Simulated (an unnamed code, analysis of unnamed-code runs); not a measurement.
# V_F (site 1) (+1) in a 54-atom cell of Ba2ZnF6 (I4/mmm), part 2 of 2

Wanted: the geometry of V_F (site 1) at charge +1 in Ba2ZnF6 (I4/mmm), and the states that it brings. We take a cell of 54 host atoms with 1 F taken out.

unnamed code; plane-wave PAW DFT, PBEsol; relaxation and single points of a defect supercell at fixed charge in a uniform background.

So far: The starting structure; Relaxing the atoms, PBEsol.

### Step 2. Relaxing the atoms, PBEsol (continued)

Level of this step: plane-wave PAW DFT, PBEsol; relaxation of all atoms of a defect supercell at fixed charge in a uniform background; PAW set soft_1 (unnamed code).

Step by step:

```csv
step,energy less that of the first step (eV),largest force component (eV/Å)
1,0.0000,1.2725
2,-0.6863,0.8178
3,-1.0109,0.5189
4,-1.1378,0.2125
5,-1.1865,0.0768
6,-1.2222,0.0323
7,-1.2197,0.0932
8,-1.2292,0.0147
9,-1.2271,0.0923
10,-1.2303,0.0024
11,-1.2303,0.0123
12,-1.2304,0.0038
```

Relaxation steps 7, 9 were tried and not accepted.

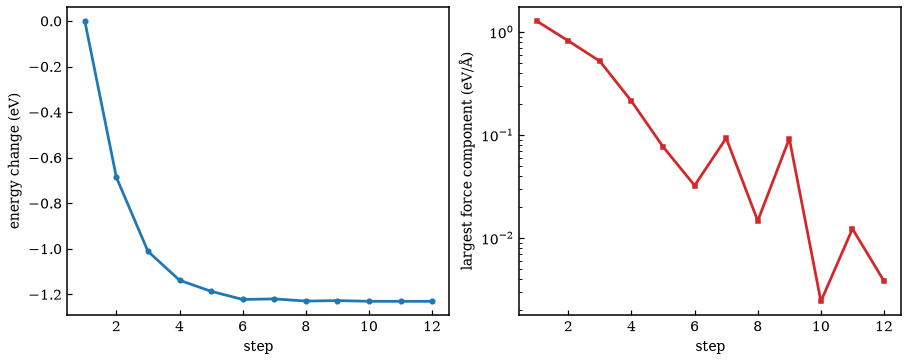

Energy and largest force along the relaxation.

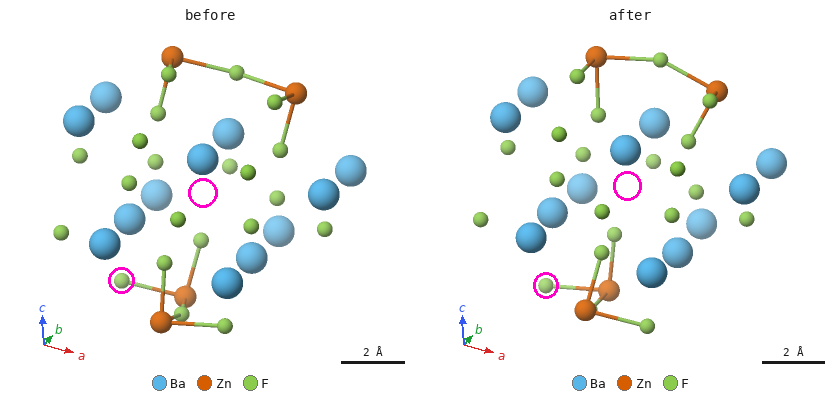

Before and after: the atoms that start within 5 Å of the centre. F17, which moves most, is ringed if it is among them. A ring with no atom in it marks the empty centre.

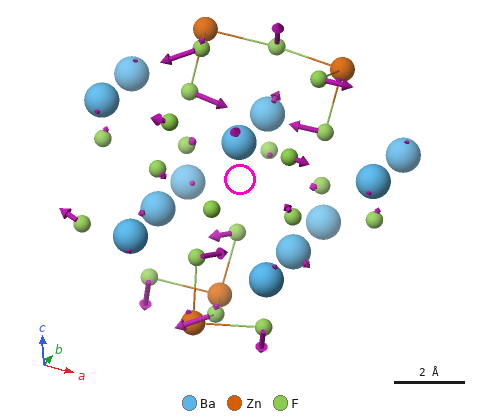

Displacements in the relaxation from the typed sites near the centre, exaggerated, the mean shift taken out; the longest in the cell stands for 0.69 Å. A ring marks the centre wherever it is empty.

The atoms that moved most (Å, from the sites as typed, ahead of the random displacement, the mean shift of all atoms taken out):

```csv
atom,dx,dy,dz,length
F17,0.409,0.011,-0.560,0.693
F15,-0.037,0.468,-0.329,0.574
F35,0.344,0.002,-0.423,0.545
F4,0.445,-0.306,0.072,0.544
F44,-0.364,0.007,0.400,0.541
F14,-0.039,-0.537,-0.044,0.540
F9,-0.289,0.006,0.436,0.523
F40,-0.042,0.463,-0.021,0.465
```

The largest force component ends at 0.0038 eV/Å, within the tolerance of 0.01 eV/Å. The energy fell by 1.23 eV, counted from the randomly displaced start.

Neighbours of the ideal centre at the end:

```csv
atom,distance (Å)
F14,2.512
F4,2.531
F40,2.587
Ba11,2.683
Ba37,2.727
Ba1,2.775
F33,2.775
F42,2.780
Ba10,2.793
F16,2.801
F13,2.817
F7,2.835
```

### Step 3. Levels and charges at this geometry

This run also reports how far each state near the gap is spread.

Contents of qp1.point/input.yaml:

```yaml
crystal:
  checkpoint: "../qp1.relax_smeared.run"
  host: checkpoint
total_charge: 1
basis:
  ecutwfc: 420
  xc_grid: 2
hamiltonian:
  xc: pbesol
  pseudopotentials: { kind: paw, paw: { folder: soft_1 }, xc_functional: pbe }
kpoints:
  mp_grid: { grid: [1, 1, 1] }
scf:
  occupations: { method: fermi_dirac, width: 0.01 }
  max_iter: 60
output:
  forces: true
  eigenvalues: true
  charged_corrections:
    epsilon: [2.72, 2.72, 2.66]
    static_epsilon: [22.51, 22.51, 20.31]
    defect_position: [0.374047, 0.415912, 0.497908]
  eigenstates: { localisation: true }
  populations: true
  band_densities: [{ bands: [v1, v1] }, { bands: [c1, c1] }]
  write_density: true
  write_potential: true
  volumetric_format: npy
  elf: true
checkpoint:
  read: "../qp1.relax_smeared.run"
  write: "../qp1.point.run"
  compress: false
  write_wavefunctions: false
  write_every: 100000
```

Launch:

```bash
> dft run input.yaml --threads 4 --pin off --max-ram 11304MiB --backend cpu --events-out ev --progress --plain --runs-dir out
```

Numbers of over 12 decimals in the logs are rounded to 6 here.

Output:

```text
[...]
crystal.checkpoint: the structure is that of <dir>, a `relax` run, at its step 12: its result, under pbesol at a charge of 1 e; 53 atoms read, 0 with a starting moment; crystal.structure_sha256 for this input is
[...]
Crystal: 53 atoms, lattice volume = 802.430 Å³
Basis set: ecut = 420 eV, 15695 PW (Γ), exchange–correlation on 120×180×120 points (8 copies of the dense FFT grid, shifted against one another)
Bands: 271, of which v1, the nominal top of the filled ones, is band 218 counted from 1 (217 counted from 0)
Symmetry: 1 space group operations
[...]
k-points: 1
[...]
Stability of the state it starts from, as read at its close in the unpolarized treatment: not read negative (Ritz values of 1 − χ₀K, real part plus size of imaginary part, from 1.1 to 1.5, by its mixing steps under no symmetry)
[...]
SCF iter   1: F=—  HF=-118142.416044 eV  |F-HF|=—  |Δ(HF+E_count)|=         —  Δρ=2.32e-6  dr2=2.57e-8  ethr=1.86e-11  ⟨swp⟩=4.0  Hψ=668  notcnv=0
[...]
SCF iter   2: F=-118142.416044 eV  HF=-118142.416044 eV  |F-HF|=2.42e-9  |Δ(HF+E_count)|=   9.30e-9  Δρ=7.70e-7  dr2=4.44e-9  ethr=5.90e-12  ⟨swp⟩=7.0  Hψ=1453  notcnv=0
SCF 1 converged in 2 iterations: F = -118142.416044 eV  dr2 = 4.44e-9
[...]
SCF converged after 2 iterations
Free energy (F): -118142.416044 eV
[...]
Internal energy: -118142.416044 eV  (E = F + TS)
E sigma→0 (E₀):  -118142.416044 eV
Fermi energy:    7.941858 eV
[...]
--- Forces (eV/Å), atoms counted from 1 ---
  atom   1  Ba     0.00278227    -0.00017992     0.00146140
  atom   2  Ba    -0.00182396     0.00036818    -0.00122872
  [... 1 atom left out ...]
  atom   4  F     -0.00095374    -0.00032336    -0.00043939
  [... 5 atoms left out ...]
  atom  10  Ba    -0.00018127     0.00102841    -0.00104769
  atom  11  Ba     0.00301944     0.00053643     0.00129715
  [... 2 atoms left out ...]
  atom  14  F     -0.00125035     0.00033999     0.00039499
  [... 1 atom left out ...]
  atom  16  F     -0.00057272     0.00033413    -0.00114378
  [... 16 atoms left out ...]
  atom  33  F     -0.00145507     0.00004348     0.00021406
  [... 3 atoms left out ...]
  atom  37  Ba     0.00381597    -0.00091797     0.00067437
  [... 2 atoms left out ...]
  atom  40  F     -0.00154436     0.00004924    -0.00052935
  [... 1 atom left out ...]
  atom  42  F     -0.00068721    -0.00020760    -0.00168156
  [... 11 atoms left out ...]
  max |Σ_I F_I| component: 1.93e-5 eV/Å
[...]
F Makov-Payne    = n/a  (the rows are of the electrons' constant alone; dft place-levels tells what screens the charge)
[...]
--- Band table (eV) ---
[...]
--- Löwdin populations: 53 sites ---
  site symbol       q [e]
     0     Ba      8.2121
     1     Ba      8.2176
  [... 1 atom left out ...]
     3      F      7.7412
  [... 5 atoms left out ...]
     9     Ba      8.2123
    10     Ba      8.2095
  [... 2 atoms left out ...]
    13      F      7.7382
  [... 1 atom left out ...]
    15      F      7.7728
  [... 16 atoms left out ...]
    32      F      7.7748
  [... 3 atoms left out ...]
    36     Ba      8.2122
  [... 2 atoms left out ...]
    39      F      7.7380
  [... 1 atom left out ...]
    41      F      7.7746
  [... 11 atoms left out ...]
  spilling = 0.007732 (of n_electrons = 436.000000)
--- Band densities, each state counted as filled ---
  window                                       electrons  max residual (eV)  cut levels
  bands: [v1, v1]                               2.000000             1.1e-9           0
  bands: [c1, c1]                               2.000000             4.6e-5           0
```

Wall time 5.8 s (4 threads of Arm Neoverse V1, shared host); peak memory 0.99 GiB; 20 s of CPU time.

States next to the filling edge at the first k-point, on the run's own zero (eigenstates.tsv). The participation number counts the atoms that a state is spread over, of 53; bands count from 0.

```csv
spin,band,energy (eV),occupation,participation,largest share on,share
both,212,5.043,2.00,12.7,F41,0.12
both,213,5.236,2.00,15.5,Zn3,0.11
both,214,5.259,2.00,15.2,Zn47,0.15
both,215,5.364,2.00,8.6,Zn12,0.19
both,216,5.451,2.00,8.1,Zn29,0.19
both,217,5.569,2.00,7.9,Zn47,0.20
both,218,10.315,0.00,38.2,Zn12,0.05
both,219,11.640,0.00,27.6,Ba37,0.08
both,220,11.774,0.00,27.0,Zn3,0.08
both,221,11.979,0.00,30.1,Ba11,0.08
both,222,12.405,0.00,35.0,Zn12,0.06
```

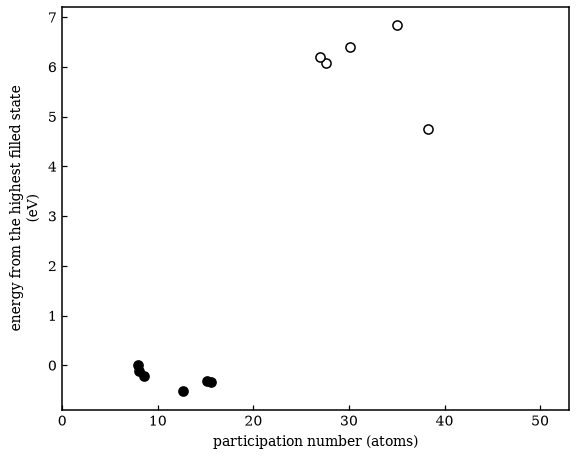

States next to the filling edge at the first k-point: energy against spread. Filled marks are occupied, open marks empty.

Under PBEsol at the zone centre alone, the highest filled state is spread over 8 of 53 atoms, and the lowest empty one, 4.75 eV above it, is spread over 38 of 53 atoms.

Valence electrons by atom (Löwdin), nearest atoms first, with the excess over far atoms of the same element, which can also hold differences between inequivalent host sites (the log counts sites from 0):

```csv
atom,distance from the centre (Å),electrons,excess
F14,2.51,7.738,-0.006
F4,2.53,7.741,-0.003
F40,2.59,7.738,-0.007
Ba11,2.68,8.210,-0.008
Ba37,2.73,8.212,-0.005
Ba1,2.77,8.212,-0.005
F33,2.77,7.775,0.030
F42,2.78,7.775,0.030
```

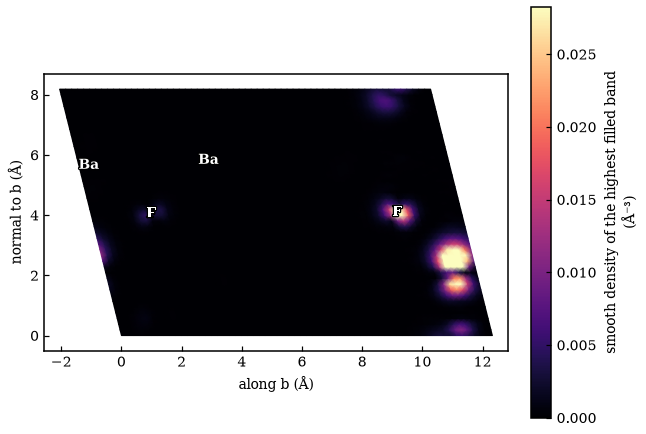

Smooth density of the highest filled band in the bc plane at fractional x = 0.374, through the centre, with atoms of Ba and F within 0.45 Å of it.

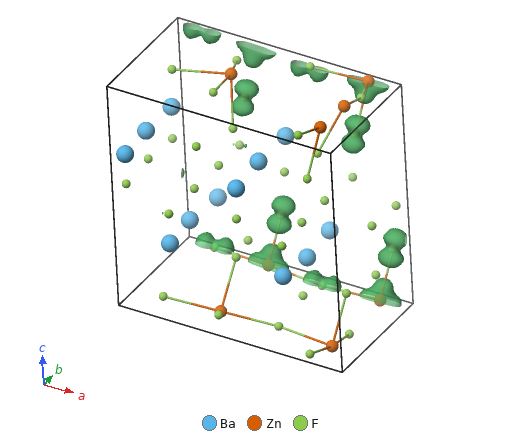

Surface of smooth density of the highest filled band = 0.076 Å⁻³, which holds about 70 % of the integral of its size.

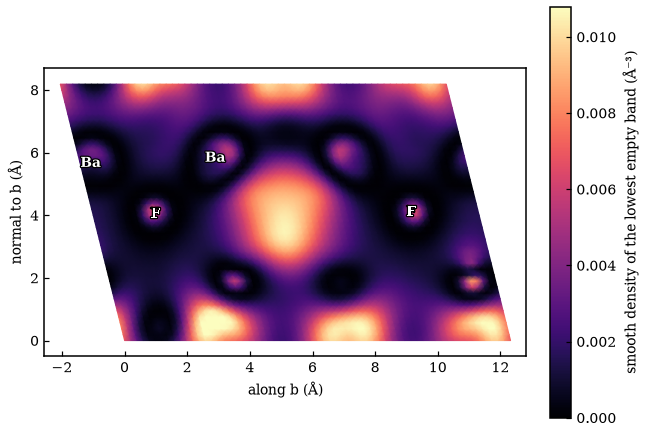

Smooth density of the lowest empty band in the bc plane at fractional x = 0.374, through the centre, with atoms of Ba and F within 0.45 Å of it.

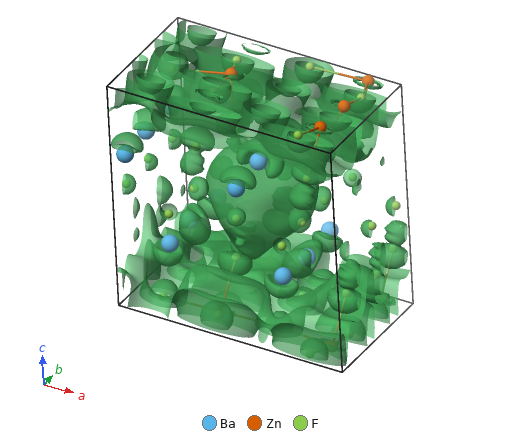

Surface of smooth density of the lowest empty band = 0.0028 Å⁻³, which holds about 70 % of the integral of its size.

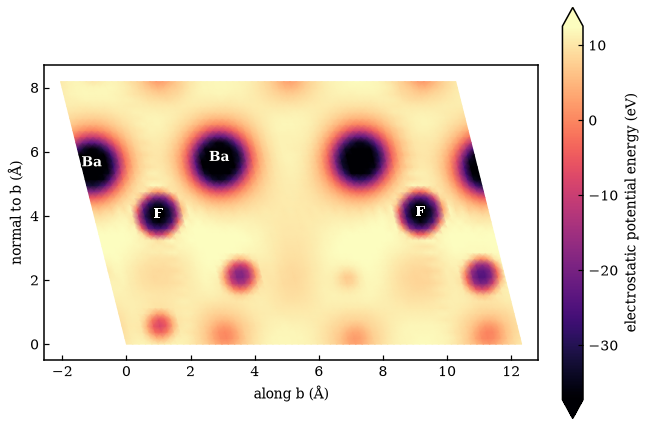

Electrostatic potential energy in the bc plane at fractional x = 0.374, through the centre, with atoms of Ba and F within 0.45 Å of it. With pseudopotentials it is smooth inside the atoms' cores, unlike the true potential.

From the caveats of place-levels on the PBEsol run of this state at the zone centre alone, each cut to its opening words:

- charge +1: it parts from the run at its places by a charge that spreads by about 2.6 Å along one vector (1.4 Å or more is wide), by its potential at epsilon [2.72, 2.72, [...]
- charge +1: its only k-point is the zone centre, where a defect's energies can be off by tenths of an eV or more
- charge +1: its displacements don't fall off away from the defect: farther atoms stand 0.05 Å off the host's places

### Step 4. Outcome

```
charge                                                                 : +1
total moment                                                           : none, the run has no spin polarisation
energy gained in the first finished relaxation of this state as set up : 1.23 eV, from the randomly displaced start
largest displacement from the ideal sites                              : 0.69 Å
atoms nearest to the centre                                            : F 2.51, F 2.53, F 2.59, Ba 2.68, Ba 2.73, Ba 2.77, F 2.77, F 2.78, Ba 2.79, F 2.80, F 2.82 Å
highest filled state at the first k-point                              : spread over 8 of 53 atoms
lowest empty state at the first k-point                                : 4.75 eV above it, spread over 38 of 53 atoms
```

At charge +1 the cell relaxes by 1.23 eV from its start (a figure that depends in part on that start) in its first finished relaxation; after the last one (PBEsol) atoms stand up to 0.69 Å from the ideal sites; at the first k-point the highest filled state is spread over 8 of 53 atoms and the lowest empty one lies 4.75 eV above it. place-levels (PBEsol) holds charge +1 at 0 μB, and puts (+1/0) at 4.57 eV above the valence top, with a gap of 4.88 eV. The energy fell by 1.230 eV from the randomly displaced start; against the sites as typed, F17 ends farthest off, by 0.69 Å, once the mean shift is taken out. Atoms in the farther half of the cell moved by 0.12 Å (median): the host may distort by itself, the coarse k-points may move its atoms, or the cell is too small for the defect's strain, so these moves and energies may not be those of an isolated defect. Against a neutral run at the same places, place-levels reads the difference in charge as wide (2.62 Å where it is widest against the cell, wide from 1.38 Å); the carrier so read can be that of either run. Limits: sampling at the zone centre alone can move energies of charged and open-shell states by tenths of an eV or more in cells of this size; the images are only 8.2 Å apart; PBEsol makes the gap too small and tends to spread out bound carriers; spin–orbit coupling, which can matter with heavy atoms, is left out.

[Logs are printed without paths, hosts, clocks, repeated set-up lines and the standing remarks that a program may print on its own settings, such as how far it seeks lower states.]

[Hosts, paths, dates, database ids (printed as entryN), source tags and the programs' standing remarks are cut or masked in the printed files.]

[A defect's name tells the site on which it was built; relaxed atoms can leave that site.]

[For some hosts the program warned that the k-mesh of the response run may be too coarse for force constants and the static dielectric constant; such warnings are not shown here.]
